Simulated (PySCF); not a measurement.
**A workflow on COF2 (carbonyl fluoride)**

We compute a geometry optimisation (HF/6-311G), then vibrational wavenumbers, then a single-point energy (MP2/4-31G), then the vertical excitations (EOM-CCSD/6-311+G**) of COF2 (carbonyl fluoride). 

The calculation is run with PySCF 2.14.0.

**What was measured.**

From NIST CCCBDB, for the gas: dipole moment 0.95 D.

The runs below are set against these values where they give the same quantity.

**1. The molecule**

The species is COF2 (4 atoms), meant as a singlet with charge 0. SMILES: `O=C(F)F`. All atoms were displaced at random from a relaxed shape. The run starts from this shape.

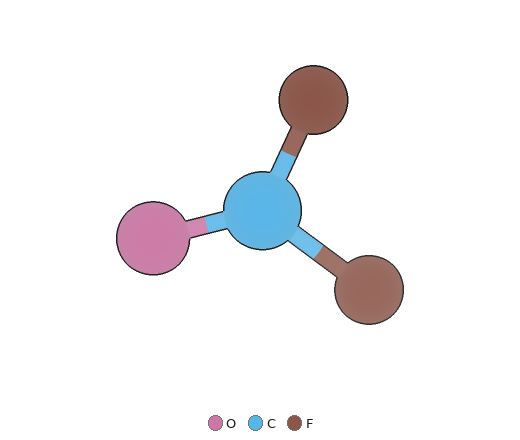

Viewed from a chosen angle; oxygen pink, carbon blue, fluorine brown.

**2. A structure relaxation at HF/6-311G (density fitting with def2-universal-jkfit) (run 1)**

Contents of input.py:

```python
from pyscf import gto, scf
from pyscf.geomopt.geometric_solver import kernel as optimise

molecule = gto.M(
    atom=[
    ('O', (-1.262644, -0.151797, 0.070391)),
    ('C', (-0.089579, 0.004720, -0.019561)),
    ('F', (0.950848, -0.834483, 0.435300)),
    ('F', (0.555666, 0.934416, -0.631704)),
],
    spin=0,
    verbose=3,
    max_memory=1860,
    basis='6-311g',
)

mf = scf.RHF(molecule)
mf = mf.density_fit(auxbasis='def2-universal-jkfit')
converged, mol_eq = optimise(mf, maxsteps=100, convergence_set='GAU_TIGHT')
print('converged:', converged)
print(mol_eq.tostring())

mf.reset(mol_eq)
molecule = mol_eq
mf.kernel()
etot = mf.e_tot
print('E = %.10f Eh' % etot)
```

Command:

```
OMP_NUM_THREADS=1 python input.py
```

Output:

```text
convergence_set           GAU_TIGHT
maxiter                   100
----------------------------------------------------------
Custom engine selected.
Bonds will be generated from interatomic distances less than 1.20 times sum of covalent radii
12 internal coordinates being used (instead of 12 Cartesians)
Internal coordinate system (atoms numbered from 1):
Distance 1-2
Distance 2-3
Distance 2-4
Angle 1-2-4
Angle 3-2-4
Out-of-Plane 2-1-3-4
Translation-X 1-4
Translation-Y 1-4
Translation-Z 1-4
Rotation-A 1-4
Rotation-B 1-4
Rotation-C 1-4
> ===== Optimization Info: ====
> Job type: Energy minimization
> Maximum number of optimization cycles: 100
> Initial / maximum trust radius (Angstrom): 0.100 / 0.300
> Convergence Criteria:
> Will converge when all 5 criteria are reached:
>  |Delta-E| < 1.00e-06
>  RMS-Grad  < 1.00e-05
>  Max-Grad  < 1.50e-05
>  RMS-Disp  < 4.00e-05
>  Max-Disp  < 6.00e-05
> === End Optimization Info ===

Geometry optimization cycle 1
Cartesian coordinates (Angstrom)
 Atom        New coordinates             dX        dY        dZ
   O  -1.262644  -0.151797   0.070391    0.000000  0.000000  0.000000
   C  -0.089579   0.004720  -0.019561    0.000000 -0.000000  0.000000
   F   0.950848  -0.834483   0.435300    0.000000  0.000000  0.000000
   F   0.555666   0.934416  -0.631704    0.000000  0.000000  0.000000

WARN: Mole.unit (angstrom) is changed to Bohr

converged SCF energy = -311.560565210483
--------------- DFRHF_Scanner gradients ---------------
         x                y                z
0 O    -0.0468698505    -0.0023880974    -0.0035713068
1 C     0.0023586552     0.0565386711    -0.0202906721
2 F     0.0495314525    -0.0171029471     0.0045561186
3 F    -0.0050202571    -0.0370476267     0.0193058604
----------------------------------------------
cycle 1: E = -311.56056521  dE = -311.561  norm(grad) = 0.101815
Step    0 : Gradient = 5.091e-02/6.012e-02 (rms/max) Energy = -311.5605652105
Hessian Eigenvalues: 4.50000e-02 5.00000e-02 5.00000e-02 ... 4.36936e-01 7.10499e-01 1.11705e+00

Geometry optimization cycle 2
Cartesian coordinates (Angstrom)
 Atom        New coordinates             dX        dY        dZ
   O  -1.179882  -0.207420   0.119896    0.082762 -0.055623  0.049505
   C  -0.050671   0.013747  -0.069884    0.038908  0.009027 -0.050323
   F   0.833480  -0.869362   0.471341   -0.117368 -0.034879  0.036041
   F   0.551364   1.015891  -0.666928   -0.004302  0.081475 -0.035224
converged SCF energy = -311.563230243865
--------------- DFRHF_Scanner gradients ---------------
         x                y                z
0 O     0.0161960625    -0.0235322868     0.0184744889
1 C    -0.0023219587     0.0438094084    -0.0380781466
2 F    -0.0137025089    -0.0213346534     0.0170816799
3 F    -0.0001715949     0.0010575318     0.0025219777
----------------------------------------------
cycle 2: E = -311.563230244  dE = -0.00266503  norm(grad) = 0.0739879
Step    1 : Displace = 1.009e-01/1.276e-01 (rms/max) Trust = 1.000e-01 (=) Grad = 3.699e-02/5.809e-02 (rms/max) E (change) = -311.5632302439 (-2.665e-03) Quality = 0.231
Hessian Eigenvalues: 4.83576e-02 5.00000e-02 5.00000e-02 ... 6.49204e-01 8.23876e-01 1.13164e+00

Geometry optimization cycle 3
Cartesian coordinates (Angstrom)
 Atom        New coordinates             dX        dY        dZ
   O  -1.205180  -0.164948   0.086668   -0.025298  0.042473 -0.033228
   C  -0.058492  -0.018117  -0.030513   -0.007821 -0.031864  0.039372
   F   0.880011  -0.846312   0.451319    0.046531  0.023049 -0.020022
   F   0.537952   0.982233  -0.653049   -0.013412 -0.033658  0.013879
converged SCF energy = -311.569613276277
--------------- DFRHF_Scanner gradients ---------------
         x                y                z
0 O     0.0110164909     0.0010288768    -0.0008251817
1 C    -0.0101031679     0.0096545769    -0.0057988444
2 F     0.0038944576    -0.0061390354     0.0036949155
3 F    -0.0048077806    -0.0045444183     0.0029291107
----------------------------------------------
cycle 3: E = -311.569613276  dE = -0.00638303  norm(grad) = 0.0216995
Step    2 : Displace = 5.190e-02/5.981e-02 (rms/max) Trust = 5.000e-02 (-) Grad = 1.085e-02/1.513e-02 (rms/max) E (change) = -311.5696132763 (-6.383e-03) Quality = 0.869
Hessian Eigenvalues: 4.90069e-02 5.00000e-02 5.00000e-02 ... 6.46917e-01 9.66033e-01 1.07869e+00

Geometry optimization cycle 4
Cartesian coordinates (Angstrom)
 Atom        New coordinates             dX        dY        dZ
   O  -1.211692  -0.165158   0.089003   -0.006512 -0.000210  0.002335
   C  -0.059602  -0.025605  -0.030779   -0.001110 -0.007488 -0.000267
   F   0.879365  -0.836147   0.446563   -0.000647  0.010165 -0.004756
   F   0.546221   0.979766  -0.650361    0.008269 -0.002467  0.002688
converged SCF energy = -311.569809343296
--------------- DFRHF_Scanner gradients ---------------
         x                y                z
0 O     0.0011184564     0.0005802686     0.0008085417
1 C    -0.0008437565    -0.0003878103    -0.0027111747
2 F    -0.0001600721     0.0019316872    -0.0002794904
3 F    -0.0001146278    -0.0021241455     0.0021821235
----------------------------------------------
cycle 4: E = -311.569809343  dE = -0.000196067  norm(grad) = 0.00485553
Step    3 : Displace = 8.843e-03/1.150e-02 (rms/max) Trust = 7.071e-02 (+) Grad = 2.428e-03/3.047e-03 (rms/max) E (change) = -311.5698093433 (-1.961e-04) Quality = 0.876
Hessian Eigenvalues: 5.00000e-02 5.00000e-02 5.00000e-02 ... 6.01177e-01 9.58404e-01 1.03488e+00

Geometry optimization cycle 5
Cartesian coordinates (Angstrom)
 Atom        New coordinates             dX        dY        dZ
   O  -1.210078  -0.173561   0.083703    0.001614 -0.008403 -0.005300
   C  -0.056544  -0.014238  -0.012909    0.003059  0.011367  0.017870
   F   0.873357  -0.841021   0.442764   -0.006007 -0.004874 -0.003799
   F   0.547555   0.981677  -0.659132    0.001334  0.001910 -0.008771
converged SCF energy = -311.569588130532
--------------- DFRHF_Scanner gradients ---------------
         x                y                z
0 O    -0.0015102497    -0.0041142605    -0.0020806911
1 C     0.0043459942     0.0037861095     0.0090245112
2 F    -0.0042112195     0.0004569978    -0.0035541483
3 F     0.0013754751    -0.0001288467    -0.0033896718
----------------------------------------------
cycle 5: E = -311.569588131  dE = 0.000221213  norm(grad) = 0.0134972
Step    4 : Displace = 1.337e-02/2.143e-02 (rms/max) Trust = 1.000e-01 (+) Grad = 6.749e-03/1.071e-02 (rms/max) E (change) = -311.5695881305 (+2.212e-04) Quality = -2.497
Rejecting step - quality is lower than -1.0
Hessian Eigenvalues: 5.00000e-02 5.00000e-02 5.00000e-02 ... 6.01177e-01 9.58404e-01 1.03488e+00

Geometry optimization cycle 6
Cartesian coordinates (Angstrom)
 Atom        New coordinates             dX        dY        dZ
   O  -1.210947  -0.168995   0.086279   -0.000869  0.004566  0.002576
   C  -0.057662  -0.020241  -0.022027   -0.001118 -0.006003 -0.009118
   F   0.876713  -0.839797   0.445503    0.003356  0.001224  0.002739
   F   0.546186   0.981889  -0.655329   -0.001369  0.000212  0.003803
converged SCF energy = -311.56980719495
--------------- DFRHF_Scanner gradients ---------------
         x                y                z
0 O    -0.0009499730    -0.0016339990    -0.0005955455
1 C     0.0020771290     0.0015066406     0.0030414563
2 F    -0.0016895009     0.0003867900    -0.0013891759
3 F     0.0005623449    -0.0002594316    -0.0010567349
----------------------------------------------
cycle 6: E = -311.569807195  dE = -0.000219064  norm(grad) = 0.0051182
Step    5 : Displace = 6.753e-03/1.046e-02 (rms/max) Trust = 6.687e-03 (x) Grad = 2.559e-03/3.979e-03 (rms/max) E (change) = -311.5698071949 (+2.148e-06) Quality = -0.031
Hessian Eigenvalues: 5.00000e-02 5.00000e-02 5.00000e-02 ... 5.44533e-01 9.97372e-01 1.03138e+00

Geometry optimization cycle 7
Cartesian coordinates (Angstrom)
 Atom        New coordinates             dX        dY        dZ
   O  -1.211154  -0.166171   0.086894   -0.000208  0.002823  0.000616
   C  -0.057895  -0.023239  -0.025795   -0.000233 -0.002998 -0.003768
   F   0.878909  -0.840409   0.447392    0.002196 -0.000612  0.001888
   F   0.544431   0.982676  -0.654065   -0.001755  0.000787  0.001264
converged SCF energy = -311.569838853299
--------------- DFRHF_Scanner gradients ---------------
         x                y                z
0 O    -0.0006531205    -0.0001247140    -0.0002150900
1 C     0.0007086703     0.0003156139     0.0005564285
2 F     0.0000772356    -0.0003963714     0.0000099719
3 F    -0.0001327853     0.0002054715    -0.0003513105
----------------------------------------------
cycle 7: E = -311.569838853  dE = -3.16583e-05  norm(grad) = 0.00132146
Step    6 : Displace = 3.379e-03/4.826e-03 (rms/max) Trust = 3.344e-03 (-) Grad = 6.607e-04/9.547e-04 (rms/max) E (change) = -311.5698388533 (-3.166e-05) Quality = 0.892
Hessian Eigenvalues: 5.00000e-02 5.00000e-02 5.00000e-02 ... 5.48628e-01 9.51327e-01 1.04329e+00

Geometry optimization cycle 8
Cartesian coordinates (Angstrom)
 Atom        New coordinates             dX        dY        dZ
   O  -1.211130  -0.166079   0.087443    0.000025  0.000093  0.000548
   C  -0.058429  -0.023792  -0.026908   -0.000534 -0.000553 -0.001113
   F   0.878837  -0.839349   0.447154   -0.000072  0.001061 -0.000238
   F   0.545013   0.982075  -0.653263    0.000582 -0.000601  0.000803
converged SCF energy = -311.569840288594
--------------- DFRHF_Scanner gradients ---------------
         x                y                z
0 O     0.0002720260     0.0000306120     0.0000074156
1 C    -0.0001918865    -0.0000221940    -0.0000632051
2 F    -0.0000820141     0.0002104765    -0.0001017553
3 F     0.0000018745    -0.0002188945     0.0001575447
----------------------------------------------
cycle 8: E = -311.569840289  dE = -1.43529e-06  norm(grad) = 0.000500417
Step    7 : Displace = 1.080e-03/1.354e-03 (rms/max) Trust = 4.729e-03 (+) Grad = 2.502e-04/2.738e-04 (rms/max) E (change) = -311.5698402886 (-1.435e-06) Quality = 0.682
Hessian Eigenvalues: 5.00000e-02 5.00000e-02 5.00000e-02 ... 5.87564e-01 1.00429e+00 1.04568e+00

Geometry optimization cycle 9
Cartesian coordinates (Angstrom)
 Atom        New coordinates             dX        dY        dZ
   O  -1.211144  -0.166075   0.087384   -0.000014  0.000004 -0.000059
   C  -0.058292  -0.023747  -0.026808    0.000138  0.000045  0.000100
   F   0.878873  -0.839689   0.447326    0.000036 -0.000340  0.000172
   F   0.544853   0.982367  -0.653476   -0.000160  0.000292 -0.000213
converged SCF energy = -311.569840501971
--------------- DFRHF_Scanner gradients ---------------
         x                y                z
0 O    -0.0000159317     0.0000029995     0.0000008259
1 C     0.0000197256     0.0000118238    -0.0000132325
2 F     0.0000068361    -0.0000046917     0.0000043406
3 F    -0.0000106300    -0.0000101315     0.0000080659
----------------------------------------------
cycle 9: E = -311.569840502  dE = -2.13378e-07  norm(grad) = 3.65484e-05
Step    8 : Displace = 2.902e-04/3.899e-04 (rms/max) Trust = 4.729e-03 (=) Grad = 1.827e-05/2.653e-05 (rms/max) E (change) = -311.5698405020 (-2.134e-07) Quality = 0.992
Hessian Eigenvalues: 4.99999e-02 5.00000e-02 5.00000e-02 ... 5.75921e-01 9.95908e-01 1.06150e+00

Geometry optimization cycle 10
Cartesian coordinates (Angstrom)
 Atom        New coordinates             dX        dY        dZ
   O  -1.211139  -0.166083   0.087384    0.000005 -0.000008  0.000000
   C  -0.058294  -0.023746  -0.026799   -0.000003  0.000001  0.000009
   F   0.878862  -0.839686   0.447322   -0.000012  0.000003 -0.000004
   F   0.544863   0.982371  -0.653481    0.000010  0.000004 -0.000006
converged SCF energy = -311.569840502572
--------------- DFRHF_Scanner gradients ---------------
         x                y                z
0 O    -0.0000017959     0.0000002273    -0.0000005364
1 C     0.0000058665     0.0000022018    -0.0000005395
2 F    -0.0000012556     0.0000003657    -0.0000004395
3 F    -0.0000028149    -0.0000027948     0.0000015153
----------------------------------------------
cycle 10: E = -311.569840503  dE = -6.00949e-10  norm(grad) = 7.94064e-06
Step    9 : Displace = 1.105e-05/1.224e-05 (rms/max) Trust = 6.687e-03 (+) Grad = 3.970e-06/6.289e-06 (rms/max) E (change) = -311.5698405026 (-6.009e-10) Quality = 1.105
Hessian Eigenvalues: 4.99999e-02 5.00000e-02 5.00000e-02 ... 5.75921e-01 9.95908e-01 1.06150e+00
Converged! =D

converged: True
O          -1.21113936       -0.16608309        0.08738409
C          -0.05829438       -0.02374628       -0.02679870
F           0.87886165       -0.83968590        0.44732173
F           0.54486308        0.98237127       -0.65348112
converged SCF energy = -311.569840502576
E = -311.5698405026 Eh
```

Wall time 23 s (1 thread of Intel Xeon at 2.50GHz (Skylake/Cascade Lake), shared host); peak memory 0.16 GiB.

The path in brief:

```tsv
step	energy from the first frame kept (eV)	largest force (eV/Å)
0	0.0000	3.0913
1	-0.0725	2.9872
2	-0.2462	0.7780
3	-0.2515	0.1567
4	-0.2455	0.5506
5	-0.2515	0.2046
6	-0.2523	0.0491
7	-0.2524	0.0141
8	-0.2524	0.0014
9	-0.2524	0.0003
```

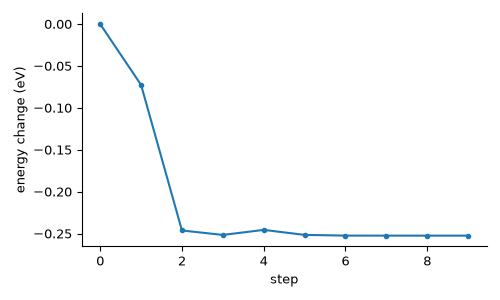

Energy along the run.

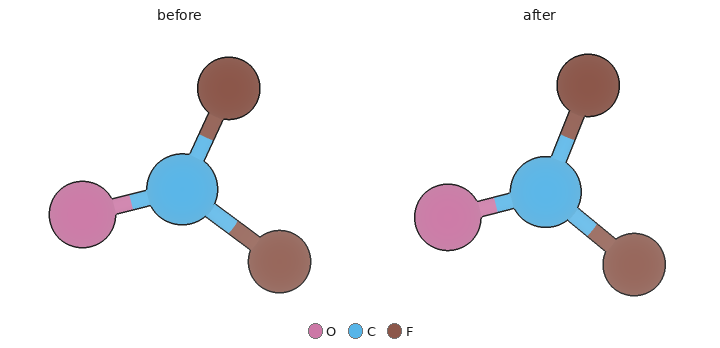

Before and after, at one scale.

After the run. Bond lengths: O1–C2 1.167 Å, C2–F3 1.330 Å, C2–F4 1.330 Å. Angles: O1–C2–F3 125.9°, O1–C2–F4 125.9°, F3–C2–F4 108.2°.

(Continued in part 2 of 2.)
